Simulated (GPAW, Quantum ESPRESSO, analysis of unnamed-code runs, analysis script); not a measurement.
## Where V_H puts its levels in MgH2 (P4_2/mnm) (GPAW)

At which Fermi levels does V_H in MgH2 (P4_2/mnm) change its charge? Model: a cell of 72 host atoms with 1 H taken out.

Program: GPAW 26.7.0. Level of theory: GPAW plane-wave PAW DFT, PBEsol. Results are calculated unless marked as measured.

**1. The structure**

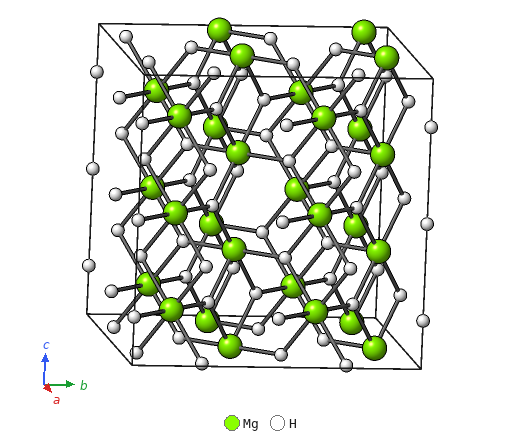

The cell as given, slightly off an axis (magnesium green, hydrogen white). Bonds to atoms that aren't drawn are left out. Some periodic images of atoms are drawn too.

The cell holds 71 atoms: 24 Mg and 47 H. Cell: a = 8.950 Å, b = 8.950 Å, c = 9.023 Å, α = 90.0°, β = 90.0°, γ = 90.0°. It derives from MgH2 (space group P4_2/mnm). Nearest the centre at fractional (0.402, 0.598, 0.500): Mg25 at 1.93 Å, Mg61 at 1.95 Å, Mg67 at 1.95 Å, H47 at 2.48 Å, H9 at 2.74 Å, H27 at 2.74 Å, H64 at 2.74 Å, H28 at 2.74 Å.

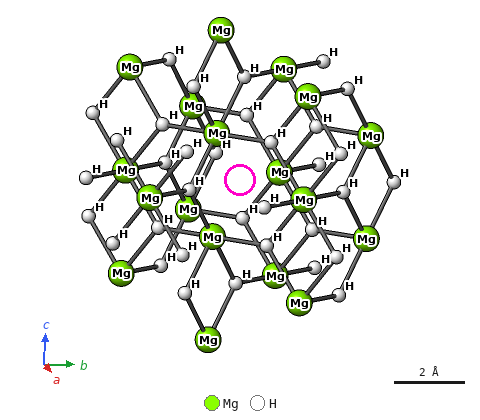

The atoms within 5 Å of the centre. A ring marks the centre wherever it is empty.

Structure file:

```xyz
71
Lattice="8.9503 0.0000 0.0000 0.0000 8.9503 0.0000 0.0000 0.0000 9.0228" Properties=species:S:1:pos:R:3 pbc="T T T"
Mg    2.2376    2.2376    1.5038
Mg    0.0000    0.0000    0.0000
H     3.1127    3.1127    0.0000
H     3.6000    0.8752    1.5038
H     1.3624    1.3624    0.0000
H     0.8752    3.6000    1.5038
Mg    2.2376    2.2376    4.5114
Mg    0.0000    0.0000    3.0076
H     3.1127    3.1127    3.0076
H     3.6000    0.8752    4.5114
H     1.3624    1.3624    3.0076
H     0.8752    3.6000    4.5114
Mg    2.2376    2.2376    7.5190
Mg    0.0000    0.0000    6.0152
H     3.1127    3.1127    6.0152
H     3.6000    0.8752    7.5190
H     1.3624    1.3624    6.0152
H     0.8752    3.6000    7.5190
Mg    2.2376    6.7128    1.5038
Mg    0.0000    4.4752    0.0000
H     3.1127    7.5879    0.0000
H     3.6000    5.3503    1.5038
H     1.3624    5.8376    0.0000
H     0.8752    8.0752    1.5038
Mg    2.2376    6.7128    4.5114
Mg    0.0000    4.4752    3.0076
H     3.1127    7.5879    3.0076
H     1.3624    5.8376    3.0076
H     0.8752    8.0752    4.5114
Mg    2.2376    6.7128    7.5190
Mg    0.0000    4.4752    6.0152
H     3.1127    7.5879    6.0152
H     3.6000    5.3503    7.5190
H     1.3624    5.8376    6.0152
H     0.8752    8.0752    7.5190
Mg    6.7128    2.2376    1.5038
Mg    4.4752    0.0000    0.0000
H     7.5879    3.1127    0.0000
H     8.0752    0.8752    1.5038
H     5.8376    1.3624    0.0000
H     5.3503    3.6000    1.5038
Mg    6.7128    2.2376    4.5114
Mg    4.4752    0.0000    3.0076
H     7.5879    3.1127    3.0076
H     8.0752    0.8752    4.5114
H     5.8376    1.3624    3.0076
H     5.3503    3.6000    4.5114
Mg    6.7128    2.2376    7.5190
Mg    4.4752    0.0000    6.0152
H     7.5879    3.1127    6.0152
H     8.0752    0.8752    7.5190
H     5.8376    1.3624    6.0152
H     5.3503    3.6000    7.5190
Mg    6.7128    6.7128    1.5038
Mg    4.4752    4.4752    0.0000
H     7.5879    7.5879    0.0000
H     8.0752    5.3503    1.5038
H     5.8376    5.8376    0.0000
H     5.3503    8.0752    1.5038
Mg    6.7128    6.7128    4.5114
Mg    4.4752    4.4752    3.0076
H     7.5879    7.5879    3.0076
H     8.0752    5.3503    4.5114
H     5.8376    5.8376    3.0076
H     5.3503    8.0752    4.5114
Mg    6.7128    6.7128    7.5190
Mg    4.4752    4.4752    6.0152
H     7.5879    7.5879    6.0152
H     8.0752    5.3503    7.5190
H     5.8376    5.8376    6.0152
H     5.3503    8.0752    7.5190
```

The host's dielectric constants go in as inputs: (4.17, 4.17, 4.22) along x, y and z for the electrons alone, (12.03, 12.03, 8.56) along x, y and z with the ions, from a response run on this crystal (DFPT, PBEsol, ph.x of Quantum ESPRESSO) at that run's own cell.

The cell's shortest repeat is 9.0 Å.

**2. GPAW: the charge states**

Each charge needs its own total energy at its own relaxed structure. GPAW starts from the structures that Quantum ESPRESSO relaxed in the same cell. A uniform background keeps charged cells neutral.

Method: GPAW plane-wave PAW DFT, PBEsol. One state in full; the table below says how the others differ.

The input, run.py:

```python
import numpy as np
from ase.io import read, write
from ase.parallel import parprint, world
from gpaw import GPAW, PW
from gpaw import setup_paths
from ase.optimize import BFGS

setup_paths.insert(0, '.')
atoms = read('structure.xyz')
calc = GPAW(mode=PW(550),
            xc='PBEsol',
            kpts=[[0.25, 0.25, 0.25]],
            charge=-1,
            occupations={'name': 'fermi-dirac', 'width': 0.001},
            nbands=152,
            convergence={'density': 1e-05, 'forces': 0.001},
            maxiter=150,
            symmetry='off',
            txt='gpaw.txt')
atoms.calc = calc
opt = BFGS(atoms, trajectory='relax.traj', logfile='-')
done = opt.run(fmax=0.02, steps=80)
parprint('Converged:', done)
energy = atoms.get_potential_energy()
forces = atoms.get_forces()
parprint(f'Energy: {energy:.6f} eV, largest force {np.linalg.norm(forces, axis=1).max():.4f} eV/A')
calc.write('gs.gpw')
write('final.xyz', atoms)
for s in range(calc.get_number_of_spins()):
    parprint('Levels (eV), spin', s, calc.get_eigenvalues(kpt=0, spin=s)[-16:].round(3))
field = calc.get_electrostatic_potential()
if world.rank == 0:
    np.save('potential.npy', field)
field = calc.get_pseudo_density()
if world.rank == 0:
    np.save('density.npy', field)
```

The input, structure.xyz:

```xyz
71
Lattice="8.950342199237694 0.0 0.0 0.0 8.950342199237692 0.0 0.0 0.0 9.022820340952702" Properties=species:S:1:pos:R:3 pbc="T T T"
Mg       2.23286240       2.22581589       1.50676552
Mg      -0.02602279       0.02627388      -0.00041741
[... 6 atom lines left out ...]
H        3.12179850       3.07902378       2.97111586
[... 5 atom lines left out ...]
H        3.14245828       3.05532033       6.05659109
[... 9 atom lines left out ...]
Mg       2.43777892       6.51122712       4.51308198
[... 1 atom line left out ...]
H        3.08117602       7.63278109       2.96500874
H        1.32485708       5.86153690       2.96444196
[... 3 atom lines left out ...]
H        3.09482999       7.62210469       6.05908393
[... 1 atom line left out ...]
H        1.32217979       5.86641772       6.06042256
[... 12 atom lines left out ...]
H        5.36558773       3.57794313       4.51215182
[... 13 atom lines left out ...]
Mg       4.38149603       4.57346452       3.08149120
[... 2 atom lines left out ...]
H        5.89443098       5.80938307       2.96834152
[... 2 atom lines left out ...]
Mg       4.37940396       4.56801338       5.94254549
[... 2 atom lines left out ...]
H        5.87659472       5.82463492       6.05090586
H        5.36615486       8.08601670       7.52874825
```

Launch:

```sh
$ gpaw-setup -f PBEsol H Mg
$ OMP_NUM_THREADS=1 mpirun -n 8 gpaw python run.py > stdout
```

Output:

```text
[shortened: banners, details of potentials and solvers, and blank lines are left out]
Input parameters:
  mode=PW(ecut=550.0),
  charge=-1,
  convergence={'density': 1e-05, 'forces': 0.001},
  kpts=KPoints(kpts=array([[0.25, 0.25, 0.25]])),
  maxiter=150,
  nbands=152,
  occupations=Occupations(name='fermi-dirac', width=0.001),
  symmetry=Symmetry(point_group=False, time_reversal=False),
  xc=XC(name='PBEsol')
    / | H          H        |
   /Mg|   Mg         Hg     |
  /  HMg     H          H   |
 *   H| H       H  H   Mg   |
 |  Mg| MgH   Mg   MgH      |
 |    Mg  HMg    Mg  Hg     |
 |   H|      H  H       H   |
 |    | Mg  Mg  H  Mg       |
 |    | H Hg  Mg   H Hg   Mg|
 |    .---H--H---Mg--H--H---.
 |   H       H  H       H  /
 |  /   Mg         Mg     /
 | /      H    Mg    H   /
 |/             H       /
Atoms  # Å, Bohr magnetons
|    | symbol |         x |         y |         z |    initial magnetic moments |
|  0 |     Mg |  2.232862 |  2.225816 |  1.506766 | ( 0.0000,  0.0000,  0.0000) |
[...]
Unit cell  # Å
| periodic |        x |        y |        z |  lengths |    angles |
|      yes | 8.950342 | 0.000000 | 0.000000 | 8.950342 | 90.000000 |
|      yes | 0.000000 | 8.950342 | 0.000000 | 8.950342 | 90.000000 |
|      yes | 0.000000 | 0.000000 | 9.022820 | 9.022820 | 90.000000 |
Number of symmetries: 1
|   | kind |            matrix            |
| 0 |  E   |  1, 0, 0,  0, 1, 0,  0, 0, 1 |
BZ-sampling:
  Number of BZ points: 1
  Number of IBZ points: 1
K-points  # in reciprocal-cell coordinates
|   |                                coordinates |     weight |
[...]
|iter:   2| | -224.163561 | -1.11 | -0.96 |      |
|iter:   3| | -212.998606 | -0.17 | -0.99 |      |
|iter:   4| | -212.802891 | -1.16 | -1.65 |      |
[...]
|iter:  10| | -212.826431c| -6.43 | -5.09c|      |
|iter:  11| | -212.826431c| -7.09 | -5.42c|      |
|iter:  12| | -212.826431c| -7.57c| -5.95c|      |
|iter:  13| | -212.826431c| -7.90c| -6.55c|-4.73c|
Converged in 13 steps
[...]
Energy contributions relative to reference atoms: (reference = -131079.935356)
Energy contributions:
  Kinetic:         145.506653
  Coulomb:        -123.130653
  Zero:             -1.147494
  External:          0.000000
  Xc:             -234.054937
  Entropy:          -0.000000
[...]
Free energy:    -212.826431
  Extrapolated:   -212.826431
[...]
Fermi level: 3.273
[...]
| band index |      eig [eV] | occ [0-2] |
|          0 |       -73.188 |     2.000 |
[...]
Gap: 1.337 eV
[...]
Forces  # eV/Ang
|        x |        y |        z |
|  0.00260 |  0.00944 | -0.00597 |  # Mg   0
[...]
SCF iterations
|iter     | |      energy | eigst |  dens |force |
[...]
Converged in 8 steps
[...]
Energy contributions relative to reference atoms: (reference = -131079.935356)
Energy contributions:
  Kinetic:         145.508935
  Coulomb:        -123.134052
  Zero:             -1.147623
  External:          0.000000
  Xc:             -234.054096
  Entropy:          -0.000000
[...]
Free energy:    -212.826835
  Extrapolated:   -212.826835
[...]
Fermi level: 3.273
[...]
| band index |      eig [eV] | occ [0-2] |
|          0 |       -73.187 |     2.000 |
[...]
Gap: 1.343 eV
[...]
Forces  # eV/Ang
|        x |        y |        z |
| -0.00065 | -0.00143 |  0.00101 |  # Mg   0
[key lines of the parts left out:]
dipole moment: (-28.990286, 20.101841, -13.308293)  # |e|*Ang
```

Elapsed: 51 s, on 8 MPI ranks of Arm Neoverse V2, shared host; peak memory 3.3 GiB.

The runs, on 8 MPI ranks of Arm Neoverse V2, shared host:

| charge | moment held (μB) | k-points | occupations | outcome | force calls | largest force component (eV/Å) | time |
| --- | --- | --- | --- | --- | --- | --- | --- |
| −1 | no spin | one point at (¼, ¼, ¼) | 0.001 eV wide | converged | 3 | 0.0080 | 51 s |
| +1 | no spin | one point at (¼, ¼, ¼) | 0.001 eV wide | converged | 6 | 0.013 | 85 s |
| 0 | 1 | one point at (¼, ¼, ¼) | 0.001 eV wide | converged | 2 | 0.014 | 70 s |

**3. Corrections and levels**

A charged cell interacts with its periodic copies and the background. The energy of a point charge, screened by the host's static dielectric constant, removes the leading part. The potential at far atoms (Gaussian weight of 0.7 Å), less the host's and less the model's, gives a shift, which enters times the charge.

The host is the defect-free supercell at the same k-points; band edges come from the unit cell, dense mesh. Chemical potentials: H (H2 molecule) and Mg (hcp), in the same program.

GPAW, by state, in eV:

| charge | moment (μB) | energy over the host, electrons at the valence top | point-charge term | shift at far sites | its spread | correction |
| --- | --- | --- | --- | --- | --- | --- |
| −1 | 0 | 7.422 | 0.210 | 0.028 | 0.059 | 0.181 |
| +1 | 0 | 2.105 | 0.210 | -0.040 | 0.073 | 0.169 |
| 0 | 1 | 4.719 | 0.000 | -0.009 | 0.011 | 0.000 |

Potentials at atomic sites for charge −1, some of the atoms:

| atom | distance from the model charge, at the starting site (Å) | potential less the host's (eV) | point-charge model (eV) |
| --- | --- | --- | --- |
| Mg25 | 1.642 | 0.424 | 0.456 |
| H70 | 2.789 | -0.022 | 0.089 |
| H15 | 2.804 | -0.032 | 0.087 |
| H65 | 3.245 | -0.068 | 0.063 |
| H29 | 3.752 | 0.592 | 0.015 |
| Mg26 | 3.998 | -0.079 | -0.008 |
| H6 | 4.439 | -0.082 | -0.070 |
| Mg66 | 4.545 | -0.080 | -0.071 |
| H62 | 4.810 | 0.044 | -0.045 |
| H44 | 4.851 | -0.028 | -0.046 |
| H58 | 5.064 | -0.043 | -0.086 |
| Mg36 | 5.309 | -0.075 | -0.094 |
| H16 | 5.398 | -0.121 | -0.078 |
| H38 | 6.421 | -0.085 | -0.113 |
| H39 | 6.997 | 0.077 | -0.108 |

Levels between the charges obtained, the lowest state of each, in eV from the valence top:

| level | corrected | uncorrected |
| --- | --- | --- |
| (+1/0) | 2.444 | 2.614 |
| (0/−1) | 2.884 | 2.702 |

Limit set by the element alone; other compounds of these elements are not counted. Chemical potentials from the elements' reference states: H 0.00 eV, Mg -0.63 eV. Formation energy by charge state (H-rich; gap 3.52 eV):

| charge | at valence top (eV) | at conduction bottom (eV) | correction included (eV) |
| --- | --- | --- | --- |
| +1 | -1.09 | 2.43 | 0.17 |
| 0 | 1.36 | 1.36 | 0.00 |
| −1 | 4.24 | 0.72 | 0.18 |

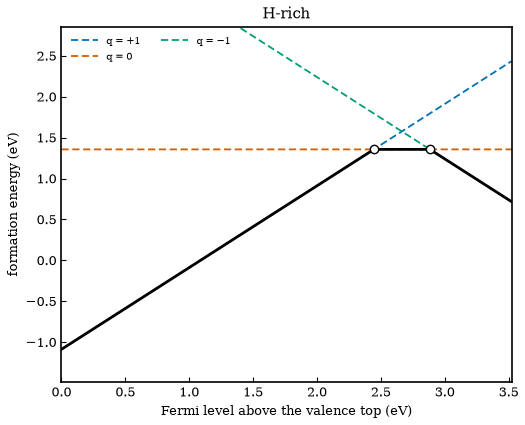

Formation energy against Fermi level; the thick line follows the lowest charge state and circles mark the transition levels.

Limit set by the element alone; other compounds of these elements are not counted. Chemical potentials from the elements' reference states: Mg 0.00 eV, H -0.31 eV. Formation energies (Mg-rich), with the Fermi level at the valence top and at the conduction bottom (gap 3.52 eV):

| charge | at valence top (eV) | at conduction bottom (eV) | correction included (eV) |
| --- | --- | --- | --- |
| +1 | -1.40 | 2.12 | 0.17 |
| 0 | 1.04 | 1.04 | 0.00 |
| −1 | 3.93 | 0.40 | 0.18 |

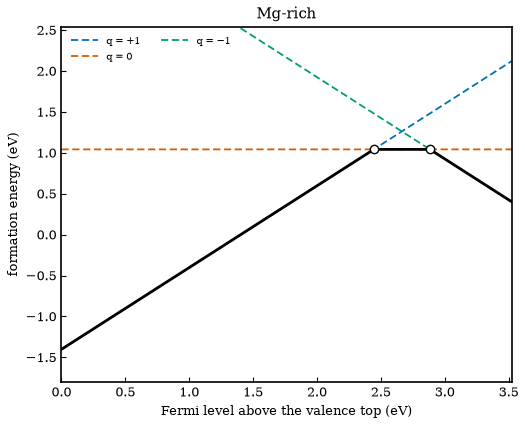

Formation energy against Fermi level; the thick line follows the lowest charge state and circles mark the transition levels.

**4. Results**

```
gap of the host                                                                                             : 3.52 eV
level (plus 1/0)                                                                                            : 2.44 eV above the valence top
level (0/minus 1)                                                                                           : 2.88 eV above the valence top
formation energy at charge plus 1, Fermi level at the valence top, the exchanged atoms from their elements  : -1.09 eV
formation energy at charge 0, Fermi level at the valence top, the exchanged atoms from their elements       : 1.36 eV
formation energy at charge minus 1, Fermi level at the valence top, the exchanged atoms from their elements : 4.24 eV
```

With GPAW, V_H has (+1/0) at 2.44 and (0/−1) at 2.88 eV above the valence top, in a gap of 3.52 eV (charges −1 to +1 were run). The largest correction, 0.181 eV at charge −1, is 0.210 eV from the point charge and -0.028 eV from the shift. Under H-rich conditions the lowest formation energy of the charges run is negative for Fermi levels from 0.00 to 1.09 eV. Under Mg-rich conditions the lowest formation energy of the charges run is negative for Fermi levels from 0.00 to 1.40 eV. The elemental reference is the H2 molecule, taken at 0 K, with no correction of the binding and no zero-point energy. Limits: one k-point off the zone centre stands for the whole zone; periodic copies of the defect are only 9.0 Å apart; PBEsol makes the gap too small and tends to spread out bound carriers.

[Logs are printed without paths, hosts, clocks, repeated set-up lines and the standing remarks that a program may print on its own settings, such as how far it seeks lower states.]

[Hosts, paths, dates, database ids (printed as entryN), source tags and the programs' standing remarks are cut or masked in the printed files.]

[Where a table of states has a column of steps, it counts the stored structures, which are thinned; the runs took as many ionic steps or more.]

[For some hosts the program warned that the k-mesh of the response run may be too coarse for force constants and the static dielectric constant; such warnings are not shown here.]

[This study's Quantum ESPRESSO runs used version 7.5.]
